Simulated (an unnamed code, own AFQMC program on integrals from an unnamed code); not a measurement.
# ScH2O+ (singlet): AFQMC on the coupled-cluster ladder at scale of all distances = 2.398, def2-TZVP

How near does AFQMC come to the top of the ladder for ScH2O+ (singlet)?

Computed with the unnamed code, Gaussian basis, and an in-house AFQMC program on its integrals; all values are calculated. Level: def2-TZVP, frozen cores.

Plan: CCSD(T) on RHF; PBE (unrestricted); PBE0 (unrestricted); Phaseless AFQMC, single-determinant trial on RHF; UHF; CCSD(T) on UHF; CCSDT(Q) on UHF; Phaseless AFQMC, CISD trial on UHF; Phaseless AFQMC, single-determinant trial on UHF.

13 further runs of the same task are left out: 13 that didn't finish.

**1. The system**

The geometry derives from a PBE0/def2-TZVP stationary point (not a proven minimum). All distances are scaled together.

4 atoms, charge 1, spin multiplicity 1.

Atoms are counted from 1 here; the program's logs count them from 0.

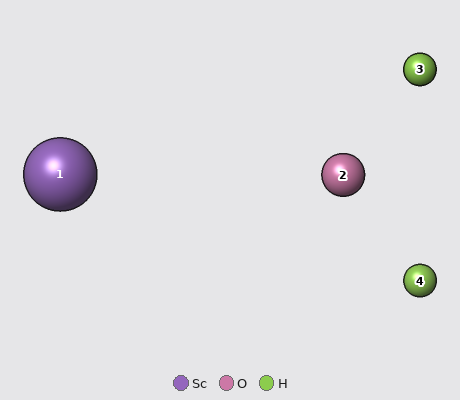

The structure; scandium purple, oxygen pink, hydrogen green; atoms are numbered from 1 in the order of the file.

**2. CCSD(T) on RHF**

File in.yaml:

```yaml
crystal:
  periodic: [false, false, false]
  atoms:
    - {symbol: Sc, position_ang: [0.000000, 0.000000, 1.479908]}
    - {symbol: O, position_ang: [0.000000, 0.000000, -3.540623]}
    - {symbol: H, position_ang: [0.000000, 1.879104, -4.902467]}
    - {symbol: H, position_ang: [0.000000, -1.879104, -4.902467]}
basis:
  gaussian: {orbitals: def2-TZVP}
total_charge: 1
magnetization: {spin_polarized: false}
correlation: {method: ccsd_t, electrons: outside_noble_gas, hamiltonian_folder: ham}
```

Started as:

```bash
$ dft run in.yaml --threads 1 --pin off --events-out ev --progress --plain --max-ram 15360MiB --backend cuda --devices 0, --max-vram 18GiB
```

Standard output, shortened:

```text
Functional definition: HF
  name "HF"
  cite "Fock, Z. Phys. 61, 126 (1930) doi:10.1007/BF01340294"
  parent pbe
[...]
738 factors; integrals over basis functions are off by at most 8.0e-4 eV
[...]
mean field -22721.05919525 eV, -834.9835245382 hartree, gradient 2.3e-6 eV, S^2 0.000000; 77 other end points of the search recorded, 0 dependent functions left out; unrestricted orbitals would lower it
[...]
determinant -22721.05919525 eV, -834.9835245382 hartree, with singles and doubles -22731.69292130 eV, -835.3743067628 hartree
determinant -22721.00946184 eV, -834.9816968691 hartree, with singles and doubles -22731.65311010 eV, -835.3728437283 hartree
determinant -22721.00419290 eV, -834.9815032393 hartree, with singles and doubles -22731.64849547 eV, -835.3726741437 hartree
determinant -22720.94058232 eV, -834.9791655934 hartree, with singles and doubles -22731.72978363 eV, -835.3756614285 hartree
determinant -22720.91894035 eV, -834.9783702659 hartree, with singles and doubles -22731.67208705 eV, -835.3735411185 hartree
determinant -22720.91588195 eV, -834.9782578716 hartree, with singles and doubles -22731.66663054 eV, -835.3733405952 hartree
determinant -22720.86236444 eV, -834.9762911395 hartree, with singles and doubles -22731.44870631 eV, -835.3653320277 hartree
determinant -22720.80371688 eV, -834.9741358813 hartree, with singles and doubles -22731.38081297 eV, -835.3628369934 hartree
determinant -22720.75131040 eV, -834.9722099789 hartree, with singles and doubles -22731.47605550 eV, -835.3663370918 hartree
[...]
determinant -22718.00919202 eV, -834.8714389871 hartree, with singles and doubles -22729.01566020 eV, -835.2759192322 hartree
determinant -22718.00240561 eV, -834.8711895911 hartree, with singles and doubles -22729.00914214 eV, -835.2756796981 hartree
determinant -22718.00218971 eV, -834.8711816567 hartree, with singles and doubles -22729.00998964 eV, -835.2757108429 hartree
determinant -22717.98943271 eV, -834.8707128459 hartree, with singles and doubles -22729.00779013 eV, -835.2756300126 hartree
determinant -22721.05919525 eV, -834.9835245382 hartree, with singles and doubles -22734.16363699 eV, -835.4651038899 hartree
determinant -22721.00419290 eV, -834.9815032393 hartree, with no singles and doubles
determinant -22720.72028292 eV, -834.9710697401 hartree, with singles and doubles -22734.37162936 eV, -835.4727474683 hartree
unrestricted determinant -22730.75001482 eV, -835.3396555890 hartree, S^2 2.9782
10 core orbitals not correlated: weight in the atoms' cores, before any rotation towards them, 1.000 or more for the frozen orbitals, at most 0.000 for the correlated occupied ones
reference -22720.72028292 eV, -834.9710697401 hartree; 5, 5 occupied and 73, 73 virtual orbitals, 738 factors
second order -12.11771415 eV of doubles, -0.00000000 eV of singles
cycle   1  -10.09624766 eV  change    4.4e-1 eV  update   2.1e-1
[...]
cycle  59  -13.65138128 eV  change    4.9e-6 eV  update   4.6e-6
perturbative correction -1.59664422 eV, -0.0586755928 hartree
WARN: in the space of 9 natural orbitals, full CI finds another state of this spin 0.093 eV below this run's state, or below the method's energy where it doesn't find this run's state
WARN: the results are in doubt because among natural orbitals full CI differs from the method by +0.403 eV
Total energy: -22735.96830843 eV, -835.5314243418 hartree
In doubt: among natural orbitals full CI differs from the method by +0.403 eV
```

Wall time 21 s (1 × NVIDIA H100 80GB HBM3 with 1 thread of AMD EPYC 7R13 (Zen 3), shared host); peak host memory 1.7 GiB.

From the report: correlation -15.2480 eV; T1 0.082; largest double amplitude 0.40. Mind the lines of doubt at the end of the log.

This run also writes the integrals to the folder ham.

**3. PBE (unrestricted)**

in.yaml: that of step 2 with these lines changed.

```diff
@@ -10,3 +10,4 @@
 total_charge: 1
-magnetization: {spin_polarized: false}
-correlation: {method: ccsd_t, electrons: outside_noble_gas, hamiltonian_folder: ham}
+magnetization: {spin_polarized: true, initial_magnetization: 0}
+hamiltonian: {xc: {name: PBE}}
+output: {orbitals: {seedname: orbitals}}
```

Started as:

```bash
$ dft run in.yaml --threads 1 --pin off --events-out ev --progress --plain --max-ram 5120MiB --backend cpu
```

Standard output, shortened:

```text
Functional definition: PBE
  name "PBE"
  cite "Perdew, Burke & Ernzerhof, Phys. Rev. Lett. 77, 3865 (1996) doi:10.1103/PhysRevLett.77.3865"
  parent pbe
[...]
687 factors; their error is unknown
[...]
mean field -22753.49004944 eV, -836.1753364474 hartree, gradient 4.5e-8 eV, S^2 2.513409; 17 other end points of the search recorded, 0 dependent functions left out
reference -22753.49011509 eV, -836.1753388600 hartree; 15, 15 occupied and 73, 73 virtual orbitals, 687 factors
Total energy: -22753.49011509 eV, -836.1753388600 hartree
```

Run time: 2.8 min. Hardware: 1 thread of AMD EPYC 7R13 (Zen 3), shared host; peak memory 1.7 GiB.

From the report: ⟨S²⟩ of the determinant 2.513 (pure singlet: 0.00). The determinant is far from a pure spin state, so its energy mixes those of several spin states (harmless only where they are near-degenerate, as at dissociation).

**4. PBE0 (unrestricted)**

in.yaml: that of step 3 with these lines changed.

```diff
@@ -11,3 +11,3 @@
 magnetization: {spin_polarized: true, initial_magnetization: 0}
-hamiltonian: {xc: {name: PBE}}
+hamiltonian: {xc: {name: PBE0}}
 output: {orbitals: {seedname: orbitals}}
```

Launched as before.

Standard output, shortened:

```text
Functional definition: PBE0
  name "PBE0"
  cite "Adamo & Barone, J. Chem. Phys. 110, 6158 (1999) doi:10.1063/1.478522"
  cite "Perdew, Burke & Ernzerhof, Phys. Rev. Lett. 77, 3865 (1996) doi:10.1103/PhysRevLett.77.3865"
  parent pbe
[...]
792 factors; their error is unknown
[...]
mean field -22754.61856395 eV, -836.2168085906 hartree, gradient 9.3e-6 eV, S^2 2.864439; 19 other end points of the search recorded, 0 dependent functions left out
reference -22754.61861381 eV, -836.2168104231 hartree; 15, 15 occupied and 73, 73 virtual orbitals, 792 factors
Total energy: -22754.61861381 eV, -836.2168104231 hartree
```

Wall time 2.9 min (1 thread of AMD EPYC 7R13 (Zen 3), shared host); peak memory 1.7 GiB.

From the report: ⟨S²⟩ of the determinant 2.864 (pure singlet: 0.00). The determinant is far from a pure spin state, so its energy mixes those of several spin states (harmless only where they are near-degenerate, as at dissociation).

**5. Phaseless AFQMC, single-determinant trial on RHF**

It reads the integrals that the CCSD(T) run on this determinant wrote.

Started as:

```bash
$ afqmc ham --method phaseless --trial hf --walkers 2300 --populations 20 --least-time 40 --time-step 0.005 --steps-per-block 20 --equilibration-blocks 160 --max-blocks 4000 --target-error 0.0019000000000000002 --factor-cut 1e-05 --seed 6610 --taylor-order 6
```

Standard output:

```text
orbitals 78  electrons 5 5  factors 535 of 738
reference energy -834.97106974 Eh
CCSD correlation -0.50167867 Eh in 55 cycles, weight of the determinant in the CISD state 0.3811
energy of the start -834.971070 Eh
 block  time / (1/Eh)  mean weight  energy / Eh
     1     0.100  1.0021  -835.073345
     2     0.200  1.0026  -835.137429
     3     0.300  1.0025  -835.177037
     4     0.400  1.0022  -835.203421
     5     0.500  1.0014  -835.226645
     6     0.600  1.0018  -835.247969
     7     0.700  1.0011  -835.258710
     8     0.800  1.0008  -835.276507
     9     0.900  1.0009  -835.284296
    10     1.000  1.0007  -835.298813
    20     2.000  1.0003  -835.355596
    39     3.900  1.0007  -835.412846
    58     5.800  0.9999  -835.398597
    77     7.700  0.9997  -835.377009
    96     9.600  1.0001  -835.430880
   115    11.500  1.0013  -835.401636
   134    13.400  1.0004  -835.385347
   153    15.300  1.0001  -835.371012
   172    17.200  1.0003  -835.402314
   191    19.100  0.9992  -835.388914
   210    21.000  1.0005  -835.419290
   229    22.900  1.0000  -835.411987
   248    24.800  1.0003  -835.393627
   267    26.700  1.0006  -835.395296
   286    28.600  1.0001  -835.410366
   305    30.500  0.9994  -835.395601
   324    32.400  0.9998  -835.400176
   343    34.300  0.9999  -835.380025
   362    36.200  1.0003  -835.398279
   381    38.100  0.9996  -835.386068
   400    40.000  1.0006  -835.398738
   419    41.900  1.0003  -835.384042
   438    43.800  1.0002  -835.383772
   457    45.700  0.9992  -835.384344
   476    47.600  1.0006  -835.402267
   495    49.500  0.9994  -835.405158
   514    51.400  1.0006  -835.397740
   533    53.300  1.0002  -835.408305
   552    55.200  1.0004  -835.424841
   571    57.100  0.9995  -835.401653
   590    59.000  0.9995  -835.408371
   609    60.900  0.9995  -835.396673
   628    62.800  0.9998  -835.401219
   647    64.700  1.0000  -835.388806
   666    66.600  1.0002  -835.379538
   685    68.500  0.9986  -835.377430
   704    70.400  0.9996  -835.391399
   723    72.300  1.0005  -835.405051
   742    74.200  1.0006  -835.401505
   761    76.100  0.9996  -835.404773
   780    78.000  1.0004  -835.400869
error from the spread of 20 populations
energy -835.395269 +/- 0.001825 Eh
```

Energy -22732.2633 ± 0.0496 eV. Caveats: constraint bias not in the error; large difference; lower state.

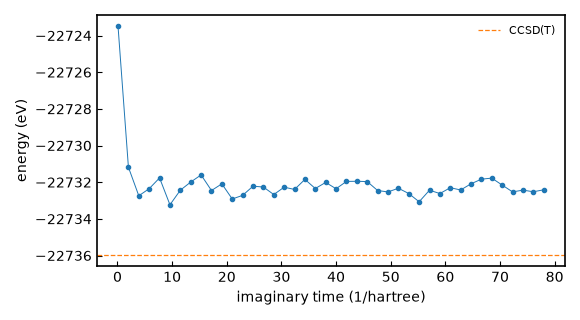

Block energies along the walk.

**6. UHF**

in.yaml: that of step 4 with these lines changed.

```diff
@@ -11,3 +11,3 @@
 magnetization: {spin_polarized: true, initial_magnetization: 0}
-hamiltonian: {xc: {name: PBE0}}
+hamiltonian: {xc: hf}
 output: {orbitals: {seedname: orbitals}}
```

Started as:

```bash
$ dft run in.yaml --threads 1 --pin off --events-out ev --progress --plain --max-ram 15360MiB --backend cuda --devices 0, --max-vram 18GiB
```

Standard output, shortened:

```text
Functional definition: HF
  name "HF"
  cite "Fock, Z. Phys. 61, 126 (1930) doi:10.1007/BF01340294"
  parent pbe
[...]
949 factors; their error is unknown
[...]
mean field -22730.74971021 eV, -835.3396443948 hartree, gradient 1.8e-6 eV, S^2 2.978188; 27 other end points of the search recorded, 0 dependent functions left out
reference -22730.74971021 eV, -835.3396443948 hartree; 15, 15 occupied and 73, 73 virtual orbitals, 949 factors
Total energy: -22730.74971021 eV, -835.3396443948 hartree
```

Wall time 8.5 s (1 × NVIDIA H100 80GB HBM3 with 1 thread of AMD EPYC 7R13 (Zen 3), shared host); peak host memory 1.7 GiB.

From the report: ⟨S²⟩ of the determinant 2.978 (pure singlet: 0.00). The determinant is far from a pure spin state, so its energy mixes those of several spin states (harmless only where they are near-degenerate, as at dissociation).

(Part 1 of 2 ends here.)
